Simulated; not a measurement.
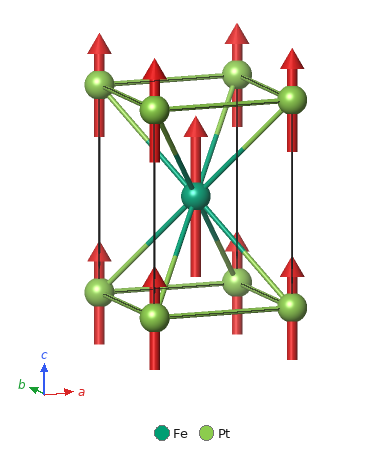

The crystal in a ball-and-stick representation, seen slightly off an axis. One simulation cell is framed, with atoms on its boundary repeated. Arrows are the site magnetic moments above 0.25 μB; longer means larger, and red and blue are up and down (without spin-orbit coupling the axis itself is arbitrary).

This is the state reached for FePt. Method used: DFT PBEsol, scalar-relativistic, plane waves, PAW. It ran with E_cut = 420 eV, k-grid 22×22×16, Gaussian smearing of 0.15 eV, collinear spins.

> What order do the moments form, and how large are they?

Ferromagnetic (within this cell). Site moments: 1 Fe +2.9 μB and 1 Pt +0.4 μB. The net spin moment of the whole cell is 3.2 μB.

The cell started as a structure as deposited in the Crystallography Open Database. The cell was then strained or its atoms displaced on purpose. The program was used for an electronic-structure calculation on it.

At this level of theory the cell isn't at rest (stretched, at -6 GPa), so its distances can differ from those at equilibrium, the more so the softer the solid, and its magnetic state may change on relaxation.

The PBEsol single point behind this (2 atoms in its input) needed 35 s (wall time) on 2 threads of Arm Neoverse V2, with a peak memory of 0.87 GiB. The command was `dft run input.yaml --threads 2 --pin off --max-ram 5120MiB --backend cpu --events-out ev --progress --plain --runs-dir out`. The host was shared with other jobs. The program was a development build.
